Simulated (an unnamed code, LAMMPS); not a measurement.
**Liquid 56SiO2-24Al2O3-8MgO-8ZnO-4BeO (mol %) at 2000 K (82 atoms): cheaper and dearer calculations compared**

One fixed geometry of liquid 56SiO2-24Al2O3-8MgO-8ZnO-4BeO (mol %) at 2000 K (82 atoms) is solved on a ladder of settings. A setting counts as converged where the r.m.s. difference of forces stays under 1 % of the r.m.s. force.

Calculated with the unnamed code; Kohn-Sham DFT, PBE, PAW (set soft_2), plane waves.

## 1. Set-up

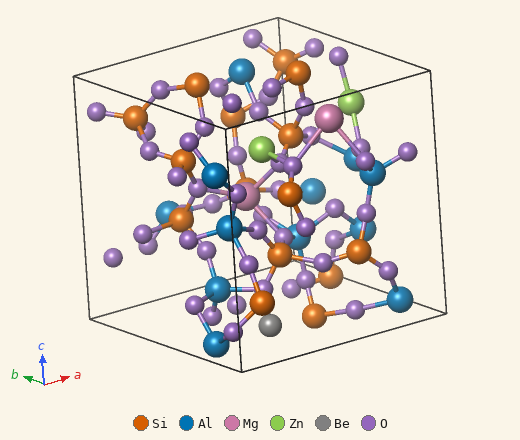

The cell as given, from a free direction (silicon orange, aluminium blue, magnesium pink, zinc green, beryllium grey, oxygen purple). Bonds to atoms that aren't drawn are left out. Some periodic images of atoms are drawn too.

The cell holds 82 atoms: 14 Si, 12 Al, 2 Mg, 2 Zn, 1 Be and 51 O. Cell: a = 10.248 Å, b = 10.248 Å, c = 10.248 Å, α = 90.0°, β = 90.0°, γ = 90.0°. 82 atoms (14 Si, 12 Al, 2 Mg, 2 Zn, 1 Be, 51 O) placed at random at 2.66 g/cm³, melted at 4000 K for 10 ps at fixed volume with the Morse and Coulomb pair potential with partial charges (Pedone, Malavasi, Menziani, Cormack and Segre, J. Phys. Chem. B 110, 11780 (2006)). Snapshot at the end of a hold of 10 ps at 2000 K and fixed volume.

Limits known from the start: The network of bonds at the start is that of the classical potential that made the cell, and needn't be the one that DFT or experiment would give. Only the Γ point is sampled in the main run, in a cell whose shortest periodic width is 10 Å.

## 2. The classical run that made the cell

A classical potential makes the cell.

This step: classical MD, Morse and Coulomb pair potential with partial charges (Pedone, Malavasi, Menziani, Cormack and Segre, J. Phys. Chem. B 110, 11780 (2006)) (LAMMPS 22 Jul 2025 - Update 4).

The input, in.lmp:

```
# melt-quench of Si14Al12Mg2Zn2Be1O51
units metal
atom_style charge
boundary p p p
region box block 0 10.2477 0 10.2477 0 10.2477
create_box 6 box
mass 1 28.0850   # Si
mass 2 26.9815   # Al
mass 3 24.3050   # Mg
mass 4 65.3800   # Zn
mass 5 9.0122   # Be
mass 6 15.9990   # O
create_atoms 1 random 14 498050 NULL overlap 1.5 maxtry 2000
create_atoms 2 random 12 498057 NULL overlap 1.5 maxtry 2000
create_atoms 3 random 2 498064 NULL overlap 1.5 maxtry 2000
create_atoms 4 random 2 498071 NULL overlap 1.5 maxtry 2000
create_atoms 5 random 1 498078 NULL overlap 1.5 maxtry 2000
create_atoms 6 random 51 498085 NULL overlap 1.5 maxtry 2000
pair_style hybrid/overlay pedone 5.5 coul/long 8.0
pair_coeff * * coul/long
pair_coeff 1 6 pedone 0.340554 2.006700 2.100000 1   # Si-O
pair_coeff 2 6 pedone 0.361581 1.900442 2.164818 0.9   # Al-O
pair_coeff 3 6 pedone 0.038908 2.281000 2.586153 5   # Mg-O
pair_coeff 4 6 pedone 0.001221 3.150679 2.851850 1   # Zn-O
pair_coeff 5 6 pedone 0.239919 2.527420 1.815405 1   # Be-O
pair_coeff 6 6 pedone 0.042395 1.379316 3.618701 22   # O-O
set type 1 charge 2.4
set type 2 charge 1.8
set type 3 charge 1.2
set type 4 charge 1.2
set type 5 charge 1.2
set type 6 charge -1.2
kspace_style pppm 1.0e-4
neigh_modify delay 0 every 1 check yes
# [... 31 lines left out ...]
fix md all nvt temp 2000 300 0.2
run 1700 post no
unfix md
thermo 1666
fix md all npt temp 300 300 0.2 iso 0 0 2
run 5000 post no
unfix md
write_dump all custom glass.dump id type xs ys zs modify sort id
```

Started as:

```sh
> lmp -in in.lmp -log none -nocite
```

Numbers of over 12 decimals in the logs are rounded to 6 here.

Output:

```text
LAMMPS (22 Jul 2025 - Update 4)
Created orthogonal box = (0 0 0) to (10.2477 10.2477 10.2477)
Created 14 atoms
Created 12 atoms
Created 2 atoms
Created 2 atoms
Created 1 atoms
Created 51 atoms
PPPM initialization ...
  G vector (1/distance) = 0.38803223
  grid = 12 12 12
  estimated relative force accuracy = 4.3976829e-05
   Step          Time           Temp          PotEng         Press         Density
         0   0              0             -1.6729102      543801.71      2.6559887
        90   0.18           0             -14.914717     -34452.242      2.6559887
Minimization stats:
  Stopping criterion = energy tolerance
  Energy initial, next-to-last, final =
     -1.67291021093854  -14.9135505954532  -14.9147167241521
  Force two-norm initial, final = 271.47918 2.011717
  Iterations, force evaluations = 90 130
   Step          Time           Temp          PotEng         Press         Density
[... 12 lines left out ...]
[... 1 line left out ...]
   Step          Time           Temp          PotEng         Press         Density
[... 5 lines left out ...]
   Step          Time           Temp          PotEng         Press         Density
[... 6 lines left out ...]
== T2000: mean square displacement over the hold 2.05 A^2
   Step          Time           Temp          PotEng         Press         Density
[... 12 lines left out ...]
   Step          Time           Temp          PotEng         Press         Density
[... 1 line left out ...]
     18326   36.652         319.6161      -15.036372     -6066.2191      2.7954362
     19992   39.984         291.4255      -15.032265      466.17906      2.8348419
     21658   43.316         296.86475     -15.025133      5685.5322      2.8494033
     22700   45.4           245.4265      -15.026093     -14503.929      2.7862279
```

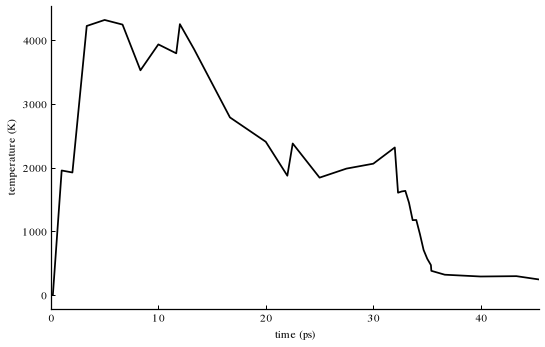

Temperature, plotted against time.

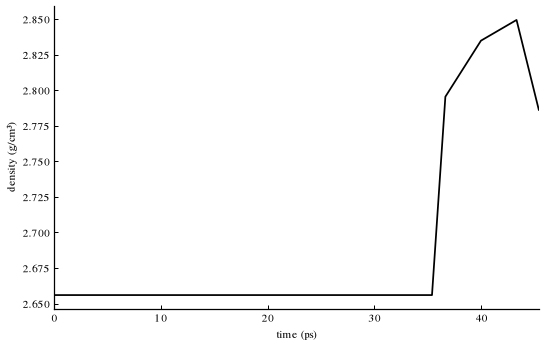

Density, plotted against time.

## 3. Plane-wave single point

The first run fixes the reference, at a cutoff of 420 eV.

The input, input.yaml:

```yaml
crystal:
  lattice:
    - [10.2477, 0.0, 0.0]
    - [0.0, 10.2477, 0.0]
    - [0.0, 0.0, 10.2477]
  atoms:
    - { symbol: Si, position: [0.63306, 0.3744, 0.9973] }
    - { symbol: Si, position: [0.43208, 0.296, 0.31425] }
    - { symbol: Si, position: [0.32693, 0.63122, 0.96479] }
    - { symbol: Si, position: [0.92473, 0.86615, 0.86561] }
    - { symbol: Si, position: [0.14751, 0.03748, 0.24123] }
    - { symbol: Si, position: [0.17971, 0.85336, 0.81611] }
    - { symbol: Si, position: [0.92016, 0.65128, 0.03107] }
    - { symbol: Si, position: [0.32679, 0.05401, 0.64167] }
    - { symbol: Si, position: [0.66004, 0.49094, 0.7071] }
    - { symbol: Si, position: [0.19478, 0.57184, 0.69599] }
    - { symbol: Si, position: [0.65287, 0.80221, 0.4177] }
    - { symbol: Si, position: [0.66392, 0.87656, 0.70314] }
    - { symbol: Si, position: [0.65567, 0.07822, 0.32134] }
    - { symbol: Si, position: [0.24248, 0.6793, 0.42034] }
    - { symbol: Al, position: [0.92811, 0.43231, 0.56315] }
    - { symbol: Al, position: [0.9547, 0.46057, 0.25971] }
    - { symbol: Al, position: [0.77688, 0.12076, 0.60744] }
    - { symbol: Al, position: [0.24176, 0.46172, 0.18168] }
    - { symbol: Al, position: [0.60938, 0.7208, 0.93294] }
    - { symbol: Al, position: [0.38186, 0.95566, 0.35071] }
    - { symbol: Al, position: [0.6623, 0.49436, 0.2895] }
    - { symbol: Al, position: [0.83574, 0.07628, 0.08128] }
    - { symbol: Al, position: [0.04361, 0.15429, 0.76429] }
    - { symbol: Al, position: [0.95993, 0.79084, 0.34065] }
    - { symbol: Al, position: [0.16421, 0.24885, 0.49933] }
    - { symbol: Al, position: [0.07827, 0.26813, 0.0379] }
    - { symbol: Mg, position: [0.60728, 0.15085, 0.865] }
    - { symbol: Mg, position: [0.46427, 0.5457, 0.49271] }
    - { symbol: Zn, position: [0.91772, 0.43198, 0.79504] }
    - { symbol: Zn, position: [0.4112, 0.34229, 0.74286] }
    - { symbol: Be, position: [0.37047, 0.30715, 0.03639] }
    - { symbol: O, position: [0.55959, 0.43429, 0.63158] }
    - { symbol: O, position: [0.67772, 0.02446, 0.70044] }
    - { symbol: O, position: [0.76538, 0.04273, 0.22397] }
    - { symbol: O, position: [0.1665, 0.18476, 0.65434] }
    - { symbol: O, position: [0.72333, 0.22359, 0.03419] }
    - { symbol: O, position: [0.35778, 0.31808, 0.18664] }
    - { symbol: O, position: [0.48618, 0.35124, 0.97666] }
    - { symbol: O, position: [0.86253, 0.31075, 0.64668] }
    - { symbol: O, position: [0.33802, 0.30237, 0.43819] }
    - { symbol: O, position: [0.0871, 0.46884, 0.68176] }
    - { symbol: O, position: [0.3349, 0.79296, 0.39698] }
    - { symbol: O, position: [0.27359, 0.5666, 0.31062] }
    - { symbol: O, position: [0.41707, 0.15062, 0.71511] }
    - { symbol: O, position: [0.57238, 0.92479, 0.35356] }
    - { symbol: O, position: [0.76034, 0.69624, 0.00898] }
    - { symbol: O, position: [0.66426, 0.45963, 0.12012] }
    - { symbol: O, position: [0.47121, 0.66609, 0.01781] }
    - { symbol: O, position: [0.28324, 0.61096, 0.55636] }
    - { symbol: O, position: [0.85889, 0.98306, 0.9512] }
    - { symbol: O, position: [0.80198, 0.82496, 0.76156] }
    - { symbol: O, position: [0.91413, 0.06845, 0.67142] }
    - { symbol: O, position: [0.06595, 0.37887, 0.17773] }
    - { symbol: O, position: [0.27406, 0.92154, 0.72329] }
    - { symbol: O, position: [0.79756, 0.54941, 0.66032] }
    - { symbol: O, position: [0.54331, 0.16639, 0.28403] }
    - { symbol: O, position: [0.00416, 0.25561, 0.89076] }
    - { symbol: O, position: [0.93428, 0.62833, 0.18351] }
    - { symbol: O, position: [0.82805, 0.463, 0.37377] }
    - { symbol: O, position: [0.9189, 0.49758, 0.96981] }
    - { symbol: O, position: [0.26714, 0.54858, 0.04656] }
    - { symbol: O, position: [0.67358, 0.40334, 0.84319] }
    - { symbol: O, position: [0.63009, 0.81826, 0.56088] }
    - { symbol: O, position: [0.23026, 0.26756, 0.99296] }
    - { symbol: O, position: [0.29986, 0.9954, 0.23241] }
    - { symbol: O, position: [0.99147, 0.75839, 0.92986] }
    - { symbol: O, position: [0.07515, 0.96513, 0.84242] }
    - { symbol: O, position: [0.25635, 0.77998, 0.92966] }
    - { symbol: O, position: [0.04326, 0.09944, 0.13353] }
    - { symbol: O, position: [0.53375, 0.4083, 0.33665] }
    - { symbol: O, position: [0.05573, 0.68143, 0.40633] }
    - { symbol: O, position: [0.377, 0.03298, 0.49837] }
    - { symbol: O, position: [0.59103, 0.59842, 0.79962] }
    - { symbol: O, position: [0.13417, 0.70981, 0.72291] }
    - { symbol: O, position: [0.73025, 0.11574, 0.45339] }
    - { symbol: O, position: [0.60907, 0.6438, 0.35792] }
    - { symbol: O, position: [0.15537, 0.12195, 0.37788] }
    - { symbol: O, position: [0.05404, 0.37302, 0.45018] }
    - { symbol: O, position: [0.30109, 0.56324, 0.81343] }
    - { symbol: O, position: [0.0633, 0.90369, 0.25899] }
    - { symbol: O, position: [0.80384, 0.79202, 0.38364] }
    - { symbol: O, position: [0.58859, 0.85339, 0.8434] }
kpoints:
  mp_grid: { grid: [1, 1, 1] }
hamiltonian:
  xc: pbe
scf:
  occupations: { method: gaussian, width: 0.025 }
output:
  forces: true
  stress: true
  populations: intrinsic
  dos:
    method: { smearing: { sigma: 0.08 } }
    de: 0.1
    projected: { site_lists: { Al: [Al], Be: [Be], Mg: [Mg], O: [O], Si: [Si] } }
  eigenvalues: true
  write_density: true
  write_potential: true
  volumetric_format: npy
```

Started as:

```sh
> dft run input.yaml --threads 4 --pin off --max-ram 8192MiB --backend cpu --events-out ev --progress --plain --runs-dir out
```

Output:

```text
Engine: dft, aarch64-unknown-linux-gnu
Pseudopotentials: kind: paw
Pseudopotential: Si, paw, valence charge 4, recommended cutoff 420 eV (normal), Si.paw
Pseudopotential: Al, paw, valence charge 3, recommended cutoff 420 eV (normal), Al.paw
Pseudopotential: Mg, paw, valence charge 10, recommended cutoff 420 eV (normal), Mg.paw
Pseudopotential: Zn, paw, valence charge 12, recommended cutoff 420 eV (normal), Zn.paw
Pseudopotential: Be, paw, valence charge 2, recommended cutoff 420 eV (normal), Be.paw
Pseudopotential: O, paw, valence charge 6, recommended cutoff 420 eV (normal), O.paw
[... 5 lines on functional and potentials left out ...]
Crystal: 82 atoms, lattice volume = 1076.166 Å³
Basis set: ecut = 420 eV, 21079 PW (Γ), exchange–correlation on 144×144×144 points (8 copies of the dense FFT grid, shifted against one another)
Bands: 304, of which v1, the nominal top of the filled ones, is band 222 counted from 1 (221 counted from 0)
Symmetry: 1 space group operations
Space group: P1 (ITA 1), of the structure as read, at distance tolerance 1.0e-4 Å
k-points: 1
[... 13 lines on functional and potentials left out ...]
Initial density: superposition of atomic densities (neutral atoms: chi_scale 0, normalization atom), corrected by the library's trained network
Initial wavefunctions: pseudopotential atomic-orbital guess
Functional: x = pbe(κ = 0.804, μ = 0.219515), c = pbe(β = 0.066725)
SCF iter   1: F=—  HF=-54932.636324 eV  |F-HF|=—  |Δ(HF+E_count)|=         —  Δρ=4.51e-3  dr2=4.96e-1  ethr=1.77e-3  ⟨swp⟩=6.0  Hψ=1342  notcnv=0  defer=35
preconditioner: auto → Resta (q_TF=auto, 2.354 Å⁻¹)  ε∞=3.4  [insulator: Δε(μ)=1.314 eV  Ē_g=15.008 eV  σ=0.025 eV  W_gap=1.00  n_scr=250 (ndim 8)  ℏωp=23.4 eV  f_vac=0.126  D(μ)=0.00/eV (n_scr^D=0)  ε∞_Penn≈3.4]
SCF iter   2: F=—  HF=-54932.535688 eV  |F-HF|=—  |Δ(HF+E_count)|=   1.01e-1  Δρ=2.65e-3  dr2=1.34e-1  ethr=1.12e-4  ⟨swp⟩=2.0  Hψ=524  notcnv=0  defer=73
SCF iter   3: F=—  HF=-54932.507099 eV  |F-HF|=—  |Δ(HF+E_count)|=   2.86e-2  Δρ=1.36e-3  dr2=3.69e-2  ethr=3.02e-5  ⟨swp⟩=2.0  Hψ=405  notcnv=0  defer=73
SCF iter   4: F=—  HF=-54932.498739 eV  |F-HF|=—  |Δ(HF+E_count)|=   8.36e-3  Δρ=4.26e-4  dr2=2.33e-3  ethr=8.30e-6  ⟨swp⟩=2.0  Hψ=405  notcnv=0  defer=73
SCF iter   5: F=—  HF=-54932.499003 eV  |F-HF|=—  |Δ(HF+E_count)|=   2.65e-4  Δρ=3.14e-4  dr2=8.88e-4  ethr=5.25e-7  ⟨swp⟩=3.0  Hψ=557  notcnv=0  defer=73
SCF iter   6: F=—  HF=-54932.498886 eV  |F-HF|=—  |Δ(HF+E_count)|=   1.17e-4  Δρ=7.50e-5  dr2=6.86e-5  ethr=2.00e-7  ⟨swp⟩=2.0  Hψ=411  notcnv=0  defer=73
SCF iter   7: F=—  HF=-54932.500353 eV  |F-HF|=—  |Δ(HF+E_count)|=   1.47e-3  Δρ=4.60e-5  dr2=2.09e-5  ethr=1.54e-8  ⟨swp⟩=2.0  Hψ=445  notcnv=0  defer=73
SCF iter   8: F=—  HF=-54932.500357 eV  |F-HF|=—  |Δ(HF+E_count)|=   4.29e-6  Δρ=1.67e-5  dr2=3.32e-6  ethr=4.72e-9  ⟨swp⟩=2.0  Hψ=445  notcnv=0  defer=73
SCF iter   9: F=—  HF=-54932.500359 eV  |F-HF|=—  |Δ(HF+E_count)|=   1.91e-6  Δρ=7.16e-6  dr2=5.73e-7  ethr=7.49e-10  ⟨swp⟩=2.0  Hψ=403  notcnv=0  defer=73
SCF iter  10: F=—  HF=-54932.500359 eV  |F-HF|=—  |Δ(HF+E_count)|=   3.16e-7  Δρ=3.92e-6  dr2=1.52e-7  ethr=1.29e-10  ⟨swp⟩=2.0  Hψ=445  notcnv=0  defer=73
SCF iter  11: F=-54932.500359 eV  HF=-54932.500359 eV  |F-HF|=1.03e-8  |Δ(HF+E_count)|=   6.14e-8  Δρ=1.39e-6  dr2=2.50e-8  ethr=2.25e-11  ⟨swp⟩=19.0  Hψ=2744  notcnv=0
SCF 1 converged in 11 iterations: F = -54932.500359 eV  dr2 = 2.50e-8
  greatest PAW one-centre occupation: 1.000 electrons in one spin orbital (limit 2), on the Mg atom at site 27 (counted from 0), in its partial waves of l = 0
SCF converged after 11 iterations
Free energy (F): -54932.500359 eV
Harris-Foulkes:  -54932.500359 eV  (|F-HF|=1.03e-8)
Internal energy: -54932.500359 eV  (E = F + TS)
E sigma→0 (E₀):  -54932.500359 eV
Fermi energy:    4.681590 eV
--- Per-component energies (eV) ---
  E_band       = -2282.733252
  E_kinetic    = 10456.007801
  E_local      = -35439.689882  (includes V_loc(G=0)·N_el)
  E_nonlocal   = 4357.697009
  E_hartree    = 13610.685240
  E_xc         = -5399.745251
  E_vxc        = -6048.739216  (∫ρ·V_xc dr)
  E_paw        = -25210.769574  (= ΣΔE_a)
  E_vpaw       = -2829.504360  (= ΣTr[D̂ρ^β])
  E_aug_tail   = 0.128756  (compensation charges beyond the density's cutoff)
  E_ewald      = -17306.814459
  E_smearing   = -0.000000  (= −TS)
  E_closure    = 0.000000  (closes the sum)
  Σ components = -54932.500359   (vs F -54932.500359, Δ=0.00e0)
--- Forces (eV/Å), atoms counted from 1 ---
  atom   1  Si     6.32903543    -0.11001334     0.50176068
  atom   2  Si     2.72263204    -2.50905674     3.82112172
  atom   3  Si     9.26075945    14.43175207   -12.86727952
  atom   4  Si    -6.77087857     8.50547816    -4.69408445
  atom   5  Si    -2.59932719    -0.26064965     2.43895317
  atom   6  Si    -0.20289546    -6.07302283     0.10426965
  atom   7  Si    -5.45795867    -3.04515295    -3.21900891
  atom   8  Si    -2.66745731    -1.57163665     0.05622393
  atom   9  Si     7.94463940     7.39126652     9.29748845
  atom  10  Si     1.48158580     3.45556347     0.02677968
  atom  11  Si     1.69767392    -4.58046383    -6.17921451
  atom  12  Si     0.71088659    -3.98012090     3.96544253
  atom  13  Si     2.16161551    -2.69269800     3.21524081
  atom  14  Si    -6.54808813    -2.23926958    -2.76643842
[...]
atom  81  O     -0.58108105     1.32486864     0.15762221
  atom  82  O     -2.01403948     3.07276393    -1.95016949
  max |Σ_I F_I| component: 1.29e-4 eV/Å
--- Stress (GPa, compression-positive) ---
        5.429947       0.964255      -1.863832
        0.964252       4.525220      -4.935903
       -1.863835      -4.935897       8.760726
  P = ⅓ Tr σ = 6.2386 GPa (62.386 kbar)
--- Band table (eV) ---
  k-point 0: bands = ["-73.2567", "-71.6572", "-40.0733", "-40.0259", [... 288 levels ...], "13.5537", "13.5827", "13.6372", "13.6596", "13.6921", "13.7619", "13.8347", "13.8748", "13.9204", "13.9743", "14.0562", "14.1230"]
--- intrinsic populations: 82 sites ---
  site symbol       q [e]
     0     Si      2.3678
     1     Si      2.2715
     2     Si      2.2101
[...]
81      O      6.9678
  spilling = 0.000000 (of n_electrons = 444.000000)
```

The job ended after 18 s (4 threads of Arm Neoverse V1, shared host; peak memory 1.3 GiB; 68 s of CPU time).

Reading the cycles: dr2 is the Hartree energy of the density residual (eV), the measure of convergence; HF is the Harris–Foulkes estimate of the energy, which meets the free energy F at convergence.

The run gave:

```yaml
free_energy: -54932.5004 eV
free_energy_per_atom: -669.9085 eV/atom
scf_cycles: 11
pressure: 6.239 GPa
r_m_s_force_component: 3.306 eV/Å
longest_force: 21.44 eV/Å
fermi_energy: 4.682 eV
spacing_of_highest_filled_and_lowest_empty_level: 0.5905 eV
```

The r.m.s. force component of 3.3 eV/Å and the pressure of 6.2 GPa set the scale for the differences below.

(Continued in part 2 of 4.)

[Logs are printed without paths, hosts, clocks, repeated set-up lines and the standing remarks that a program may print on its own settings, such as how far it seeks lower states.]

[Hosts, paths, dates, database ids (printed as entryN), source tags and the programs' standing remarks are cut or masked in the printed files.]
